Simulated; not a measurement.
**CuSiO3 (Pmma): which magnetic order lies lowest**

Aim: at the geometry relaxed with parallel moments, start CuSiO3 (Pmma) in several magnetic orders and compare their energies.

Program: an electronic-structure code. Level of theory: DFT r²SCAN, scalar-relativistic, plane waves, PAW. These are calculated values, not measurements.

The runs add the D3(BJ) dispersion term to the functional named.

## (1) The structure to begin with

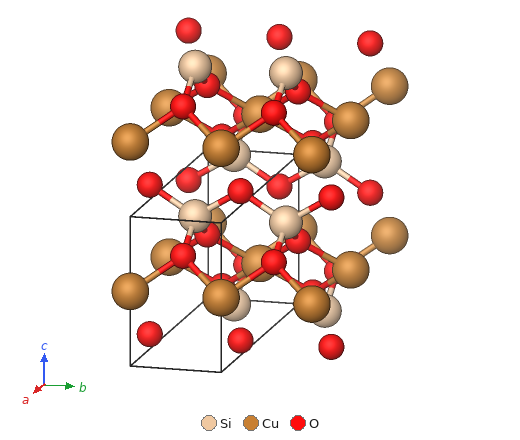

The starting structure, seen slightly off an axis (silicon light orange, copper orange, oxygen red). 1×2×2 cells are drawn. Atoms on the faces are drawn again on the opposite ones.

Coordinates:

```xyz
10
Lattice="8.5983 0.0000 0.0000 0.0000 2.8286 0.0000 0.0000 0.0000 4.6249" Properties=species:S:1:pos:R:3 pbc="T T T"
Si    6.4488    1.4143    4.2107
Si    2.1496    1.4143    0.4143
Cu    4.2992    0.0000    2.3125
Cu    0.0000    0.0000    2.3125
O     5.1087    1.4143    3.3098
O     3.4896    1.4143    1.3151
O     7.7888    1.4143    3.3098
O     0.8096    1.4143    1.3151
O     2.1496    0.0000    4.1679
O     6.4488    0.0000    0.4570
```

This cell comes from an earlier session at r²SCAN: 11.249 Å³/atom at -0.03 GPa, on a 4×8×6 mesh.

## (2) Antiferromagnetic, in the cell as typed

Input file input.yaml:

```yaml
crystal:
  lattice:
    - [8.5983478444, 0.0, 0.0]
    - [0.0, 2.8286348497, 0.0]
    - [0.0, 0.0, 4.6249335561]
  atoms:
    - { symbol: Si, position: [0.75, 0.5, 0.9104308769] }
    - { symbol: Si, position: [0.25, 0.5, 0.0895691231] }
    - { symbol: Cu, position: [0.5, 0.0, 0.5], spin: 1.0 }
    - { symbol: Cu, position: [0.0, 0.0, 0.5], spin: -1.0 }
    - { symbol: O, position: [0.5941519041, 0.5, 0.7156466297] }
    - { symbol: O, position: [0.4058480959, 0.5, 0.2843533703] }
    - { symbol: O, position: [0.9058480959, 0.5, 0.7156466297] }
    - { symbol: O, position: [0.0941519041, 0.5, 0.2843533703] }
    - { symbol: O, position: [0.25, 0.0, 0.90118738] }
    - { symbol: O, position: [0.75, 0.0, 0.09881262] }
basis:
  ecutwfc: 500
  ecutrho_ratio: 4
kpoints:
  mp_grid: { grid: [4, 8, 6] }
hamiltonian:
  xc: r2scan
  dispersion: d3bj
scf:
  occupations: { method: gaussian, width: 0.05 }
  lower_state_search: "off"
output:
  forces: true
  stress: true
  eigenvalues: true
  populations: true
magnetization:
  spin_polarized: true
```

Command:

```bash
dft run input.yaml --threads 4 --pin off --max-ram 10240MiB --backend cpu --events-out ev --progress --plain --runs-dir out
```

The program printed:

```text
Warning: the engine holds no damping parameters fitted to this dispersion correction and functional, so the run takes those fitted to r2scan beside the three-body term, which d3bj leaves out (hamiltonian.dispersion, under Limitations)
Warning: RAYON_NUM_THREADS=4 ignored (pool sized by the plan → 4); use --threads N
Engine: dft, x86_64-unknown-linux-gnu
Pseudopotentials: kind: paw
Pseudopotential: Si, paw, valence charge 4, recommended cutoff 500 eV (meta_gga), Si.paw
Pseudopotential: Cu, paw, valence charge 19, recommended cutoff 500 eV (meta_gga), Cu.paw
Pseudopotential: O, paw, valence charge 6, recommended cutoff 500 eV (meta_gga), O.paw
Functional definition: r2SCAN
  parameter k0 = 0.174
  parameter k1 = 0.065
  parameter a1 = 4.9479
  exchange = r2scan_x(k0 = k0, k1 = k1, a1 = a1)
  correlation = r2scan_c
Crystal: 10 atoms, lattice volume = 112.486 Å³
Basis set: ecut = 500 eV, 2861 PW (Γ), exchange–correlation on 256×96×144 points (64 copies of the dense FFT grid, shifted against one another)
Bands: 52, of which v1, the nominal top of the filled ones, is band 41 counted from 1 (40 counted from 0)
Symmetry: 4 space group operations
Space group: P2/m (ITA 10), of the structure as read, at distance tolerance 4.8e-5 Å
Magnetic group: BNS 51.296 (UNI 394), of the structure as read, at distance tolerance 4.8e-5 Å
k-points: 70 of 192
Non-local potential: Si, projectors of the file, l = 0: 2, l = 1: 2, l = 2: 2
Non-local potential: Cu, projectors of the file, l = 0: 3, l = 1: 2, l = 2: 3, l = 3: 1
Non-local potential: O, projectors of the file, l = 0: 2, l = 1: 2, l = 2: 1
PAW form: soft (Blöchl's): semilocal exchange-correlation on the pseudo side does not see the compensation charge
PAW frozen core: Si, regenerated for the run's functional (the file was generated under x = pbe(κ = 0.804, μ = 0.2195149727645171), c = pbe(β = 0.06672455060314922))
PAW frozen core: Cu, regenerated for the run's functional (the file was generated under x = pbe(κ = 0.804, μ = 0.2195149727645171), c = pbe(β = 0.06672455060314922))
PAW frozen core: O, regenerated for the run's functional (the file was generated under x = pbe(κ = 0.804, μ = 0.2195149727645171), c = pbe(β = 0.06672455060314922))
PAW one-centre angular grid: Si, 302 points (default); XC on 160 Gauss nodes
PAW one-centre angular grid: Cu, 590 points (default); XC on 160 Gauss nodes
PAW one-centre angular grid: O, 302 points (default); XC on 160 Gauss nodes
Initial density: superposition of atomic densities (chi_scale 0.1, normalization cell, long waves kept (reshape's long-wave potential 0.14 eV rms))
Starting moments: Σ|m| = 2 μB on 2 of 10 sites
Starting magnetic order: altermagnet, d-wave, planar spin-momentum locking; spin-degenerate planes through Γ normal to [0 0 1], [1 0 0] of the run's lattice
Initial wavefunctions: pseudopotential atomic-orbital guess
Functional: x = r2scan, c = r2scan; τ floored in thin density (d = 2e-4 eV/Å³)
SCF iter   1: F=-17948.382224 eV  HF=-17959.137803 eV  |F-HF|=1.08e1  |Δ(HF+E_count)|=         —  Δρ=7.73e-2 (↑7.73e-2 ↓7.73e-2)  dr2=1.47e1  dr2_τ=2.70e-1  dr2_m=2.31e0  M=-0.000 μB ∫|m|=0.848 μB  β_m=0.30  ethr=3.10e-3  ⟨swp⟩=6.1  Hψ=29790  notcnv=0  defer=122
preconditioner: auto → Kerker (q_TF=auto, 2.588 Å⁻¹)  [metal: Δε(μ)=0.001 eV  Ē_g=15.971 eV  σ=0.050 eV  W_gap=0.01  n_scr=26 (ndim 8)  ℏωp=28.4 eV  f_vac=0.009  D(μ)=10.09/eV (n_scr^D=124)]
spin=Collinear: Kerker preconditioning applied to the charge; magnetization (m = ρ↑ − ρ↓) channel mixes plain (no charge-response kernel on spin).
SCF iter   2: F=-17955.968531 eV  HF=-17957.358523 eV  |F-HF|=1.39e0  |Δ(HF+E_count)|=    1.78e0  Δρ=3.62e-2 (↑3.62e-2 ↓3.62e-2)  dr2=4.69e0  dr2_τ=4.38e-2  dr2_m=2.80e-1  M=0.000 μB ∫|m|=1.873 μB  β_m=0.30  ethr=3.10e-3  ⟨swp⟩=2.3  Hψ=15533  notcnv=0  defer=582  κ⁻¹=1.0e0(r=1)
SCF iter   3: F=-17957.258590 eV  HF=-17957.429092 eV  |F-HF|=1.71e-1  |Δ(HF+E_count)|=   7.06e-2  Δρ=2.41e-2 (↑2.41e-2 ↓2.41e-2)  dr2=1.94e0  dr2_τ=1.99e-2  dr2_m=1.64e-1  M=-0.000 μB ∫|m|=2.038 μB  β_m=0.30  ethr=3.10e-3  ⟨swp⟩=3.0  Hψ=13983  notcnv=0  defer=554  κ⁻¹=1.1e-1(r=2)
SCF iter   4: F=-17957.924066 eV  HF=-17957.746500 eV  |F-HF|=1.78e-1  |Δ(HF+E_count)|=   3.17e-1  Δρ=1.52e-2 (↑1.52e-2 ↓1.52e-2)  dr2=4.33e-1  dr2_τ=1.09e-2  dr2_m=9.50e-2  M=0.000 μB ∫|m|=2.080 μB  β_m=1.00  ethr=2.36e-3  ⟨swp⟩=3.0  Hψ=12927  notcnv=0  defer=486  κ⁻¹=3.3e-3(r=3)
SCF iter   5: F=-17958.019052 eV  HF=-17957.936755 eV  |F-HF|=8.23e-2  |Δ(HF+E_count)|=   1.90e-1  Δρ=7.58e-3 (↑7.58e-3 ↓7.58e-3)  dr2=1.39e-1  dr2_τ=1.70e-3  dr2_m=1.45e-2  M=0.000 μB ∫|m|=2.169 μB  β_m=1.00  ethr=5.28e-4  ⟨swp⟩=3.3  Hψ=14954  notcnv=0  defer=506  κ⁻¹=4.2e-4(r=4)
SCF iter   6: F=-17958.058446 eV  HF=-17957.966399 eV  |F-HF|=9.20e-2  |Δ(HF+E_count)|=   2.96e-2  Δρ=3.48e-3 (↑3.47e-3 ↓3.48e-3)  dr2=3.69e-2  dr2_τ=7.99e-4  dr2_m=1.03e-4  M=0.000 μB ∫|m|=2.179 μB  β_m=0.30  ethr=1.70e-4  ⟨swp⟩=2.6  Hψ=13241  notcnv=0  defer=506  κ⁻¹=1.8e-4(r=5)
SCF iter   7: F=-17958.059664 eV  HF=-17958.019050 eV  |F-HF|=4.06e-2  |Δ(HF+E_count)|=   5.27e-2  Δρ=3.30e-3 (↑3.30e-3 ↓3.30e-3)  dr2=2.58e-2  dr2_τ=1.07e-4  dr2_m=8.84e-4  M=0.000 μB ∫|m|=2.177 μB  β_m=0.30  ethr=4.49e-5  ⟨swp⟩=2.0  Hψ=12598  notcnv=0  defer=502
Mixer restart at iter 7: flushing history
spin-set hold released at iteration 7 (site moments contracting): the magnetisation degrees of freedom join the quasi-Newton model from the next iteration; the mixer history was flushed
SCF iter   8: F=-17958.068749 eV  HF=-17958.045447 eV  |F-HF|=2.33e-2  |Δ(HF+E_count)|=   2.64e-2  Δρ=1.78e-3 (↑1.78e-3 ↓1.78e-3)  dr2=8.69e-3  dr2_τ=6.31e-5  dr2_m=1.46e-4  M=0.000 μB ∫|m|=2.181 μB  β_m=0.30  ethr=3.14e-5  ⟨swp⟩=2.0  Hψ=8588  notcnv=0  defer=502  κ⁻¹=1.0e0(r=1)
SCF iter   9: F=-17958.072293 eV  HF=-17958.068714 eV  |F-HF|=3.58e-3  |Δ(HF+E_count)|=   2.33e-2  Δρ=8.00e-4 (↑8.00e-4 ↓8.00e-4)  dr2=2.04e-3  dr2_τ=1.10e-5  dr2_m=1.70e-4  M=0.000 μB ∫|m|=2.186 μB  β_m=0.30  ethr=1.06e-5  ⟨swp⟩=2.0  Hψ=13218  notcnv=0  defer=502  κ⁻¹=1.2e-2(r=2)
SCF iter  10: F=-17958.073453 eV  HF=-17958.073054 eV  |F-HF|=3.99e-4  |Δ(HF+E_count)|=   4.34e-3  Δρ=6.49e-4 (↑6.49e-4 ↓6.49e-4)  dr2=5.97e-4  dr2_τ=5.35e-6  dr2_m=2.71e-4  M=0.000 μB ∫|m|=2.191 μB  β_m=0.30  ethr=2.49e-6  ⟨swp⟩=2.0  Hψ=13218  notcnv=0  defer=502  κ⁻¹=6.6e-3(r=3)
SCF iter  11: F=-17958.073535 eV  HF=-17958.073195 eV  |F-HF|=3.40e-4  |Δ(HF+E_count)|=   1.41e-4  Δρ=4.79e-4 (↑4.79e-4 ↓4.78e-4)  dr2=5.26e-4  dr2_τ=2.70e-6  dr2_m=4.80e-5  M=0.000 μB ∫|m|=2.192 μB  β_m=0.30  ethr=7.29e-7  ⟨swp⟩=2.0  Hψ=12938  notcnv=0  defer=502  κ⁻¹=1.6e-3(r=4)
SCF iter  12: F=-17958.073616 eV  HF=-17958.073610 eV  |F-HF|=5.32e-6  |Δ(HF+E_count)|=   4.15e-4  Δρ=1.35e-4 (↑1.35e-4 ↓1.35e-4)  dr2=1.09e-4  dr2_τ=5.92e-7  dr2_m=1.29e-6  M=0.000 μB ∫|m|=2.191 μB  β_m=0.30  ethr=6.41e-7  ⟨swp⟩=2.0  Hψ=13040  notcnv=0  defer=502  κ⁻¹=3.6e-4(r=5)
SCF iter  13: F=-17958.073630 eV  HF=-17958.073501 eV  |F-HF|=1.29e-4  |Δ(HF+E_count)|=   1.09e-4  Δρ=7.29e-5 (↑7.29e-5 ↓7.29e-5)  dr2=1.41e-5  dr2_τ=1.06e-7  dr2_m=1.85e-6  M=0.000 μB ∫|m|=2.192 μB  β_m=0.30  ethr=1.33e-7  ⟨swp⟩=2.0  Hψ=13078  notcnv=0  defer=502  κ⁻¹=5.3e-5(r=6)
SCF iter  14: F=-17958.073638 eV  HF=-17958.073472 eV  |F-HF|=1.66e-4  |Δ(HF+E_count)|=   2.94e-5  Δρ=6.68e-5 (↑6.68e-5 ↓6.68e-5)  dr2=8.77e-6  dr2_τ=8.70e-8  dr2_m=6.36e-7  M=0.000 μB ∫|m|=2.192 μB  β_m=0.30  ethr=1.71e-8  ⟨swp⟩=2.0  Hψ=12542  notcnv=0  defer=502  κ⁻¹=4.1e-5(r=7)
SCF iter  15: F=-17958.073654 eV  HF=-17958.073641 eV  |F-HF|=1.32e-5  |Δ(HF+E_count)|=   1.69e-4  Δρ=3.16e-5 (↑3.16e-5 ↓3.15e-5)  dr2=2.70e-6  dr2_τ=1.16e-8  dr2_m=4.51e-7  M=0.000 μB ∫|m|=2.191 μB  β_m=0.30  ethr=1.07e-8  ⟨swp⟩=2.0  Hψ=12518  notcnv=0  defer=502  κ⁻¹=2.2e-6(r=8)
SCF iter  16: F=-17958.073655 eV  HF=-17958.073655 eV  |F-HF|=3.25e-7  |Δ(HF+E_count)|=   1.46e-5  Δρ=2.57e-5 (↑2.57e-5 ↓2.57e-5)  dr2=1.10e-6  dr2_τ=6.90e-9  dr2_m=2.77e-8  M=0.000 μB ∫|m|=2.191 μB  β_m=0.30  ethr=3.29e-9  ⟨swp⟩=2.0  Hψ=12518  notcnv=0  defer=502  κ⁻¹=1.6e-6(r=8)
SCF iter  17: F=-17958.073655 eV  HF=-17958.073653 eV  |F-HF|=1.98e-6  |Δ(HF+E_count)|=   1.76e-6  Δρ=1.14e-5 (↑1.14e-5 ↓1.14e-5)  dr2=2.42e-7  dr2_τ=2.66e-9  dr2_m=7.74e-9  M=0.000 μB ∫|m|=2.191 μB  β_m=0.30  ethr=1.35e-9  ⟨swp⟩=2.0  Hψ=12486  notcnv=0  defer=502  κ⁻¹=3.8e-6(r=8)
SCF iter  18: F=-17958.073656 eV  HF=-17958.073655 eV  |F-HF|=2.60e-8  |Δ(HF+E_count)|=   2.13e-6  Δρ=2.57e-6 (↑2.57e-6 ↓2.57e-6)  dr2=1.57e-8  dr2_τ=1.73e-10  dr2_m=9.40e-10  M=0.000 μB ∫|m|=2.191 μB  ethr=1.22e-10  ⟨swp⟩=12.1  Hψ=33586  notcnv=0
SCF 1 converged in 18 iterations: F = -17958.073656 eV  dr2 = 1.57e-8
this state was not tested for a lower state beside it, because the mixer in use, unlike msr1, does not test its closes by its own steps (another_mixer; see scf.mixing.algorithm and scf.lower_state_search)
SCF converged after 18 iterations
Magnetization: 0.0000 μB (41.0000 up, 41.0000 down)
Absolute magnetization: 2.1635 μB (∫|ρ↑−ρ↓|, with the PAW one-centre terms)
Spin contamination: 0.9992 ħ² per cell (⟨S²⟩ above its minimum at these occupations)
Per-site moments (μB) at R_I (Å): [(-5.061216349657257e-11, 0.6660633762248639), (-5.061215391120838e-11, 0.666063376224864), (0.7133240965815174, 0.7881207333298265), (-0.7133241207884293, 0.7881207333298265), (0.11619521740728316, 0.6660633762248639), (0.11619521740728327, 0.666063376224864), (-0.11619520823448777, 0.6660633762248639), (-0.11619520823448785, 0.666063376224864), (1.2958507348163937e-9, 0.6852189521475591), (1.2958507040859323e-9, 0.6852189521475591)]
Free energy (F): -17958.073656 eV
Harris-Foulkes:  -17958.073655 eV  (|F-HF|=2.60e-8)
Internal energy: -17958.073656 eV  (E = F + TS)
E sigma→0 (E₀):  -17958.073656 eV
Fermi energy:    7.895855 eV
--- Per-component energies (eV) ---
  E_band       = -1202.601421
  E_kinetic    = 1752.919724
  E_local      = -14089.625813  (includes V_loc(G=0)·N_el)
  E_nonlocal   = 1117.799703
  E_hartree    = 6066.732854
  E_xc         = -712.635974
  E_vxc        = -985.754516  (∫ρ·V_xc dr)
  E_paw        = -5350.306572  (= ΣΔE_a)
  E_vpaw       = -1194.669156  (= ΣTr[D̂ρ^β])
  E_aug_tail   = 0.006574  (compensation charges beyond the density's cutoff)
  E_vtau       = 63.248421  (kinetic-family band-sum trace: ∫τ·v_τ [+ j·A + Jᵃ·Aᵃ] dr)
  E_ewald      = -6741.083862
  E_disp       = -0.933563  (pairwise vdW)
  E_core_change = -0.946727  (= ΣΔE_core)
  E_smearing   = -0.000000  (= −TS)
  E_closure    = 0.000000  (closes the sum)
  Σ components = -17958.073656   (vs F -17958.073656, Δ=0.00e0)
--- Forces (eV/Å), atoms counted from 1 ---
  atom   1  Si     0.00000065     0.00000000     0.01398271
  atom   2  Si    -0.00000065     0.00000000    -0.01398271
  atom   3  Cu     0.00000000     0.00000000     0.00000000
  atom   4  Cu     0.00000000     0.00000000     0.00000000
  atom   5  O      0.00279767     0.00000000    -0.00734308
  atom   6  O     -0.00279767     0.00000000     0.00734308
  atom   7  O     -0.00279815     0.00000000    -0.00734294
  atom   8  O      0.00279815     0.00000000     0.00734294
  atom   9  O      0.00000026     0.00000000     0.00602407
  atom  10  O     -0.00000026     0.00000000    -0.00602407
  max |Σ_I F_I| component: 0.00e0 eV/Å
--- Stress (GPa, compression-positive) ---
       -0.047523       0.000000       0.000001
        0.000000      -0.039026       0.000000
        0.000001       0.000000      -0.026733
  P = ⅓ Tr σ = -0.0378 GPa (-0.378 kbar)
--- Band table (eV; the first three rows and the last of 140) ---
  k-point 0 ↑: bands = ["-109.7226", "-108.3552", "-65.9854", "-65.9502", "-64.6091", "-64.2398", "-64.2116", "-64.1761", "-14.9679", "-14.7752", "-13.1289", "-12.8841", "-12.6427", "-12.3522", "-1.6662", "-0.4747", "0.2894", "0.8898", "1.0154", "1.3772", "1.4277", "2.0839", "2.2610", "2.2702", "2.5356", "2.9420", "3.8246", "4.0238", "4.1287", "4.2502", "4.3850", "4.5166", "4.6384", "4.6733", "4.7858", "5.2561", "5.4066", "5.6692", "6.0030", "6.4104", "7.0613", "9.2101", "10.8308", "12.4439", "14.0757", "14.2672", "14.3456", "15.8604", "16.4650", "17.7008", "19.5697", "19.5888"]
[... 3 lines left out ...]
--- Löwdin populations: 10 sites ---
  site symbol       q [e]    m [muB]
     0     Si      2.2459    -0.0000
     1     Si      2.2459    -0.0000
     2     Cu     17.7417     0.6358
     3     Cu     17.7417    -0.6358
     4      O      6.9270     0.1637
     5      O      6.9270     0.1637
     6      O      6.9270    -0.1637
     7      O      6.9270    -0.1637
     8      O      6.8164     0.0000
     9      O      6.8164     0.0000
  spilling = 0.008342 (of n_electrons = 82.000000)
```

Wall time 55 s (4 threads of Intel Xeon at 2.70GHz, shared host); peak memory 1.2 GiB.

In short: volume 11.249 Å³/atom, pressure -0.04 GPa, gap on the mesh 1.65 eV, moments in the atoms' spheres Cu 0.71, -0.71; O 0.12, -0.12 μB.

In this order, neighbours among magnetic atoms: 2 of 2 parallel, 2 of 4 parallel (shell by shell, nearest first).

(Continued in part 2 of 2.)
